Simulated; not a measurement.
# SeO₂F₂: molecular dynamics

System: SeO₂F₂.
Method: RKS r2SCAN/def2-SVP.

The geometry comes from this level: r2SCAN-D4/def2-SVP. Figures and captions count atoms from 1; the log counts them from 0 in places.

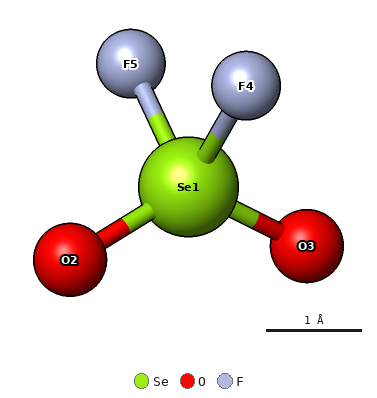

*The input geometry (ball-and-stick view, seen at a tilt; atoms are numbered from 1 in the order of the input).*

Bond lengths as drawn: F–Se 1.73 Å and O–Se 1.58 Å.

## Summary

| quantity | value |
| --- | --- |
| outcome | finished |
| mean temperature over the second half | 251 K |
| trajectory | 15 steps, 15 fs |
| ensemble | nvt_nose_hoover |
| temperature in the input | 500 K |
| time step | 1 fs |
| potential energy (last step) | −74853.9476 eV |
| SCF solution under orbital rotations (last step) | stable |
| largest force (length of the vector) (last step) | 1.604 eV/Å |
| dipole moment (last step) | 0.34 D |
| hardware | 4 threads of AMD EPYC, 23 GiB of memory available, shared host |
| wall time | 16 s (CPU time 56 s) |
| peak memory | 0.37 GiB |

## Remarks

So short a trajectory is not equilibrated. The temperature stays far from the 500 K of the thermostat over the second half: the run isn't equilibrated.

## Input
```yaml
crystal:
  periodic: [false, false, false]
  atoms:
    - {symbol: Se, position_ang: [0.160502, -0.000690, 0.111907]}
    - {symbol: O, position_ang: [-0.079697, -0.019218, 1.678485]}
    - {symbol: O, position_ang: [1.547472, 0.012941, -0.655117]}
    - {symbol: F, position_ang: [-0.818632, 1.260374, -0.553466]}
    - {symbol: F, position_ang: [-0.809635, -1.253407, -0.581809]}
basis:
  gaussian: {orbitals: def2-SVP}
hamiltonian: {xc: {name: r2SCAN}}
md: {timestep: 1 fs, n_steps: 15, ensemble: nvt_nose_hoover, temperature: 500, initial_velocities: maxwell_boltzmann, seed: 581}
scf: {omitted_lower_state_checks: [starts]}
```

Launched with:
```bash
dft run in.yaml --threads 4 --pin off --events-out ev --progress --plain --max-ram 3916MiB
```

## The program's output
```
Functional definition: r2SCAN
  name "r2SCAN"
  cite "Furness, Kaplan, Ning, Perdew & Sun, J. Phys. Chem. Lett. 11, 8208 (2020) doi:10.1021/acs.jpclett.0c02405"
  cite "Furness, Kaplan, Ning, Perdew & Sun, J. Phys. Chem. Lett. 11, 9248 (2020) doi:10.1021/acs.jpclett.0c03077"
  parent r2scan
  parameter k0 = 0.174
  parameter k1 = 0.065
  parameter a1 = 4.9479
  exchange = r2scan_x(k0 = k0, k1 = k1, a1 = a1)
  correlation = r2scan_c
these checks for a lower state are left out or cut short: starts
928 factors; their error is unknown
mean field evaluation 1: about -74841.4650 eV, gradient 8.5e1 eV
mean field evaluation 2: about -74770.8907 eV, gradient 2.0e2 eV
mean field evaluation 4: about -74853.7066 eV, gradient 1.6e1 eV
mean field evaluation 8: about -74854.1585 eV, gradient 1.6e-1 eV
mean field evaluation 16: about -74854.0369 eV, gradient 8.2e-4 eV
mean field -74854.03688057 eV, -2750.8351174724 hartree, gradient 2.5e-5 eV, S^2 0.000000; 0 other end points of the search recorded, 0 dependent functions left out
the calculation of the forces begins
reference -74854.03688399 eV, -2750.8351175979 hartree; 34, 34 occupied and 54, 54 virtual orbitals, 928 factors
md step     0: t =     0.00 fs  T =   500.0 K  F+E_penalty+E_count = -74854.03688057 eV  E_kin = 0.193890 eV  conserved = -74853.84299057 eV  (28 SCF iters)
these checks for a lower state are left out or cut short: starts, cluster_reference, orbital_swaps, neighbouring_geometries, increment
928 factors; their error is unknown
mean field -74854.03393529 eV, -2750.8350092353 hartree, gradient 5.3e-5 eV, S^2 0.000000; 0 other end points of the search recorded, 0 dependent functions left out
[... from here on the field's lines of each further geometry are left out, up to the last ...]
md step     1: t =     1.00 fs  T =   492.4 K  F+E_penalty+E_count = -74854.03393529 eV  E_kin = 0.190954 eV  conserved = -74853.84298096 eV  (29 SCF iters)
md step     2: t =     2.00 fs  T =   470.4 K  F+E_penalty+E_count = -74854.02535457 eV  E_kin = 0.182431 eV  conserved = -74853.84292484 eV  (29 SCF iters)
md step     3: t =     3.00 fs  T =   436.5 K  F+E_penalty+E_count = -74854.01208970 eV  E_kin = 0.169266 eV  conserved = -74853.84282765 eV  (29 SCF iters)
md step     4: t =     4.00 fs  T =   394.6 K  F+E_penalty+E_count = -74853.99572696 eV  E_kin = 0.153034 eV  conserved = -74853.84270366 eV  (29 SCF iters)
md step     5: t =     5.00 fs  T =   350.0 K  F+E_penalty+E_count = -74853.97826285 eV  E_kin = 0.135713 eV  conserved = -74853.84257284 eV  (29 SCF iters)
md step     6: t =     6.00 fs  T =   307.8 K  F+E_penalty+E_count = -74853.96178885 eV  E_kin = 0.119372 eV  conserved = -74853.84245791 eV  (29 SCF iters)
md step     7: t =     7.00 fs  T =   272.9 K  F+E_penalty+E_count = -74853.94813803 eV  E_kin = 0.105825 eV  conserved = -74853.84237856 eV  (29 SCF iters)
md step     8: t =     8.00 fs  T =   248.4 K  F+E_penalty+E_count = -74853.93857289 eV  E_kin = 0.096322 eV  conserved = -74853.84234826 eV  (29 SCF iters)
md step     9: t =     9.00 fs  T =   235.6 K  F+E_penalty+E_count = -74853.93358206 eV  E_kin = 0.091348 eV  conserved = -74853.84236988 eV  (29 SCF iters)
md step    10: t =    10.00 fs  T =   233.6 K  F+E_penalty+E_count = -74853.93283645 eV  E_kin = 0.090584 eV  conserved = -74853.84243494 eV  (29 SCF iters)
md step    11: t =    11.00 fs  T =   239.9 K  F+E_penalty+E_count = -74853.93531250 eV  E_kin = 0.093024 eV  conserved = -74853.84252835 eV  (28 SCF iters)
md step    12: t =    12.00 fs  T =   250.7 K  F+E_penalty+E_count = -74853.93953659 eV  E_kin = 0.097217 eV  conserved = -74853.84262943 eV  (28 SCF iters)
md step    13: t =    13.00 fs  T =   261.9 K  F+E_penalty+E_count = -74853.94389659 eV  E_kin = 0.101569 eV  conserved = -74853.84271919 eV  (28 SCF iters)
md step    14: t =    14.00 fs  T =   269.9 K  F+E_penalty+E_count = -74853.94694170 eV  E_kin = 0.104645 eV  conserved = -74853.84278376 eV  (28 SCF iters)
the calculation of the forces begins
reference -74853.94761988 eV, -2750.8318372027 hartree; 34, 34 occupied and 54, 54 virtual orbitals, 928 factors
these checks for a lower state are left out or cut short: starts
928 factors; their error is unknown
mean field evaluation 96: about -74853.9476 eV, gradient 5.6e-5 eV
mean field -74853.94761643 eV, -2750.8318370757 hartree, gradient 5.6e-5 eV, S^2 0.000000; 0 other end points of the search recorded, 0 dependent functions left out
the calculation of the forces begins
reference -74853.94761988 eV, -2750.8318372027 hartree; 34, 34 occupied and 54, 54 virtual orbitals, 928 factors
md step    15: t =    15.00 fs  T =   271.8 K  F+E_penalty+E_count = -74853.94761643 eV  E_kin = 0.105397 eV  conserved = -74853.84281449 eV  (13 SCF iters)
```

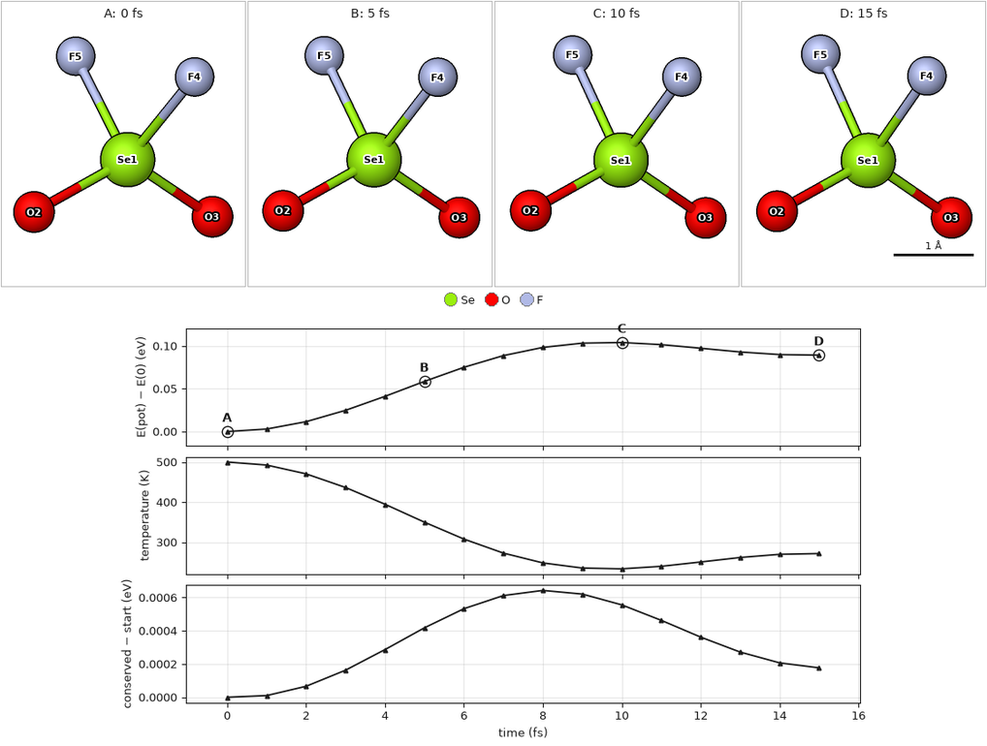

*Frames of the molecular dynamics (ball-and-stick, seen at a tilt) above the curves, on which the letters mark them.*

The trajectory kept here has 16 frames over 15 fs. The temperature starts at 500 K, ranges from 234 to 500 K and averages 251 K over the second half. The potential energy ends 0.089 eV above its first value. The conserved quantity stays within 0.00064 eV. After an unweighted best fit of the last frame on the first, the root-mean-square displacement is 0.06 Å.

```
Total energy: -74853.94761988 eV, -2750.8318372027 hartree
Atom 0 at     0.172843    -0.002100     0.110457 Å, force     0.336602    -0.508680     0.619251 eV/Å
Atom 1 at    -0.096217     0.042439     1.671645 Å, force     0.207954    -0.272895     0.122070 eV/Å
Atom 2 at     1.563827    -0.018179    -0.648899 Å, force    -0.000762     0.094452    -0.026655 eV/Å
Atom 3 at    -0.856425     1.179653    -0.505829 Å, force    -0.497875     1.345314    -0.716978 eV/Å
Atom 4 at    -0.823001    -1.192539    -0.622894 Å, force    -0.045918    -0.658191     0.002311 eV/Å
Dipole moment:    -0.034140     0.007306    -0.060465 e Å
Checks for a lower state left out: starts
```

## Trajectory as extended XYZ (Å, eV, eV/Å), 16 frames, from step=0 to step=15
```
5
Properties=species:S:1:pos:R:3:forces:R:3 step=0 time_fs=0.0 energy=-74854.03688 temperature=500.0
Se    0.1605   -0.0007    0.1119    0.0086   0.0000   0.0060
O    -0.0797   -0.0192    1.6785   -0.0011   0.0000   0.0020
O     1.5475    0.0129   -0.6551    0.0016   0.0000  -0.0018
F    -0.8186    1.2604   -0.5535   -0.0046  -0.0004  -0.0031
F    -0.8096   -1.2534   -0.5818   -0.0045   0.0004  -0.0031
5
Properties=species:S:1:pos:R:3:forces:R:3 step=1 time_fs=1.0 energy=-74854.03393 temperature=492.4
Se    0.1602   -0.0004    0.1129    0.3690  -0.0835  -0.4154
O    -0.0802   -0.0147    1.6721   -0.0508  -0.0219   0.3948
O     1.5513    0.0107   -0.6562   -0.2033   0.0067   0.1136
F    -0.8197    1.2522   -0.5488   -0.0898   0.1587  -0.0857
F    -0.8102   -1.2483   -0.5845   -0.0251  -0.0600  -0.0073
5
Properties=species:S:1:pos:R:3:forces:R:3 step=2 time_fs=2.0 energy=-74854.02536 temperature=470.4
Se    0.1600   -0.0002    0.1139    0.7171  -0.1719  -0.8283
O    -0.0807   -0.0102    1.6660   -0.1003  -0.0425   0.7893
O     1.5550    0.0085   -0.6572   -0.3938   0.0140   0.2210
F    -0.8208    1.2442   -0.5442   -0.1779   0.3215  -0.1703
F    -0.8108   -1.2432   -0.5871   -0.0450  -0.1212  -0.0117
5
Properties=species:S:1:pos:R:3:forces:R:3 step=3 time_fs=3.0 energy=-74854.01209 temperature=436.5
Se    0.1599    0.0001    0.1148    1.0399  -0.2630  -1.2107
O    -0.0812   -0.0057    1.6603   -0.1468  -0.0616   1.1666
O     1.5584    0.0062   -0.6581   -0.5627   0.0219   0.3160
F    -0.8220    1.2363   -0.5397   -0.2668   0.4853  -0.2558
F    -0.8115   -1.2381   -0.5898   -0.0635  -0.1825  -0.0161
5
Properties=species:S:1:pos:R:3:forces:R:3 step=4 time_fs=4.0 energy=-74853.99573 temperature=394.6
Se    0.1598    0.0003    0.1155    1.3258  -0.3543  -1.5400
O    -0.0819   -0.0013    1.6554   -0.1870  -0.0792   1.5056
O     1.5615    0.0040   -0.6588   -0.7044   0.0300   0.3954
F    -0.8234    1.2286   -0.5353   -0.3541   0.6468  -0.3406
F    -0.8121   -1.2331   -0.5925   -0.0804  -0.2433  -0.0204
5
Properties=species:S:1:pos:R:3:forces:R:3 step=5 time_fs=5.0 energy=-74853.97826 temperature=350.0
Se    0.1600    0.0004    0.1161    1.5640  -0.4427  -1.7946
O    -0.0826    0.0031    1.6513   -0.2174  -0.0955   1.7852
O     1.5642    0.0018   -0.6593   -0.8144   0.0384   0.4566
F    -0.8249    1.2213   -0.5311   -0.4372   0.8026  -0.4227
F    -0.8129   -1.2283   -0.5952   -0.0950  -0.3027  -0.0245
5
Properties=species:S:1:pos:R:3:forces:R:3 step=6 time_fs=6.0 energy=-74853.96179 temperature=307.8
Se    0.1603    0.0005    0.1164    1.7453  -0.5248  -1.9558
O    -0.0835    0.0075    1.6484   -0.2352  -0.1107   1.9864
O     1.5664   -0.0004   -0.6595   -0.8899   0.0467   0.4978
F    -0.8266    1.2144   -0.5272   -0.5133   0.9489  -0.5003
F    -0.8136   -1.2236   -0.5979   -0.1069  -0.3601  -0.0282
5
Properties=species:S:1:pos:R:3:forces:R:3 step=7 time_fs=7.0 energy=-74853.94814 temperature=272.9
Se    0.1609    0.0005    0.1165    1.8620  -0.5969  -2.0107
O    -0.0846    0.0118    1.6466   -0.2381  -0.1254   2.0952
O     1.5680   -0.0025   -0.6594   -0.9287   0.0549   0.5179
F    -0.8286    1.2079   -0.5234   -0.5795   1.0820  -0.5711
F    -0.8144   -1.2191   -0.6006   -0.1157  -0.4145  -0.0312
5
Properties=species:S:1:pos:R:3:forces:R:3 step=8 time_fs=8.0 energy=-74853.93857 temperature=248.4
Se    0.1616    0.0005    0.1164    1.9087  -0.6554  -1.9534
O    -0.0857    0.0159    1.6461   -0.2247  -0.1401   2.1039
O     1.5691   -0.0046   -0.6590   -0.9300   0.0626   0.5162
F    -0.8309    1.2020   -0.5200   -0.6329   1.1981  -0.6332
F    -0.8153   -1.2149   -0.6033   -0.1211  -0.4652  -0.0334
5
Properties=species:S:1:pos:R:3:forces:R:3 step=9 time_fs=9.0 energy=-74853.93358 temperature=235.6
Se    0.1627    0.0004    0.1160    1.8821  -0.6968  -1.7859
O    -0.0870    0.0201    1.6469   -0.1949  -0.1554   2.0123
O     1.5697   -0.0067   -0.6582   -0.8935   0.0697   0.4927
F    -0.8335    1.1967   -0.5168   -0.6709   1.2939  -0.6847
F    -0.8162   -1.2108   -0.6061   -0.1228  -0.5114  -0.0344
5
Properties=species:S:1:pos:R:3:forces:R:3 step=10 time_fs=10.0 energy=-74853.93284 temperature=233.6
Se    0.1639    0.0002    0.1154    1.7815  -0.7186  -1.5183
O    -0.0885    0.0241    1.6488   -0.1498  -0.1718   1.8280
O     1.5697   -0.0087   -0.6572   -0.8200   0.0761   0.4481
F    -0.8365    1.1921   -0.5141   -0.6913   1.3666  -0.7240
F    -0.8172   -1.2070   -0.6088   -0.1205  -0.5524  -0.0338
5
Properties=species:S:1:pos:R:3:forces:R:3 step=11 time_fs=11.0 energy=-74853.93531 temperature=239.9
Se    0.1654   -0.0001    0.1146    1.6091  -0.7189  -1.1673
O    -0.0900    0.0280    1.6519   -0.0916  -0.1895   1.5652
O     1.5692   -0.0107   -0.6559   -0.7111   0.0817   0.3835
F    -0.8398    1.1882   -0.5117   -0.6924   1.4141  -0.7499
F    -0.8183   -1.2035   -0.6116   -0.1140  -0.5874  -0.0315
5
Properties=species:S:1:pos:R:3:forces:R:3 step=12 time_fs=12.0 energy=-74853.93954 temperature=250.7
Se    0.1670   -0.0005    0.1136    1.3696  -0.6972  -0.7542
O    -0.0916    0.0318    1.6559   -0.0232  -0.2087   1.2425
O     1.5683   -0.0127   -0.6543   -0.5699   0.0863   0.3007
F    -0.8435    1.1850   -0.5096   -0.6733   1.4354  -0.7620
F    -0.8194   -1.2003   -0.6144   -0.1033  -0.6159  -0.0270
5
Properties=species:S:1:pos:R:3:forces:R:3 step=13 time_fs=13.0 energy=-74853.94390 temperature=261.9
Se    0.1688   -0.0009    0.1126    1.0706  -0.6537  -0.3030
O    -0.0932    0.0355    1.6607    0.0518  -0.2293   0.8808
O     1.5670   -0.0146   -0.6526   -0.4003   0.0900   0.2023
F    -0.8475    1.1825   -0.5080   -0.6339   1.4303  -0.7601
F    -0.8205   -1.1974   -0.6172   -0.0883  -0.6373  -0.0200
5
Properties=species:S:1:pos:R:3:forces:R:3 step=14 time_fs=14.0 energy=-74853.94694 temperature=269.9
Se    0.1708   -0.0015    0.1115    0.7221  -0.5901   0.1623
O    -0.0947    0.0390    1.6660    0.1300  -0.2508   0.5009
O     1.5655   -0.0164   -0.6508   -0.2082   0.0927   0.0918
F    -0.8518    1.1807   -0.5067   -0.5749   1.3997  -0.7447
F    -0.8218   -1.1948   -0.6201   -0.0691  -0.6515  -0.0103
5
Properties=species:S:1:pos:R:3:forces:R:3 step=15 time_fs=15.0 energy=-74853.94762 temperature=271.8
Se    0.1728   -0.0021    0.1105    0.3366  -0.5087   0.6193
O    -0.0962    0.0424    1.6716    0.2080  -0.2729   0.1221
O     1.5638   -0.0182   -0.6489   -0.0008   0.0945  -0.0267
F    -0.8564    1.1797   -0.5058   -0.4979   1.3453  -0.7170
F    -0.8230   -1.1925   -0.6229   -0.0459  -0.6582   0.0023
```

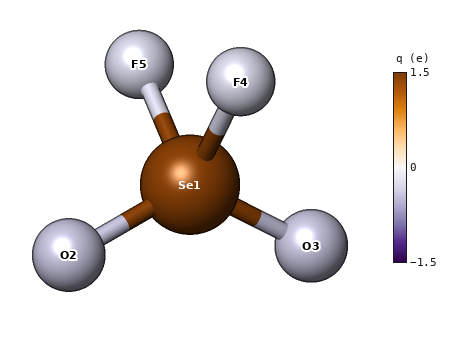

*Mulliken charges, as the colour of each atom (ball-and-stick view, seen at a tilt; atoms are numbered from 1 in the order of the input).*

By element: Se +1.43, O −0.42 to −0.41 and F −0.30 to −0.29 e.
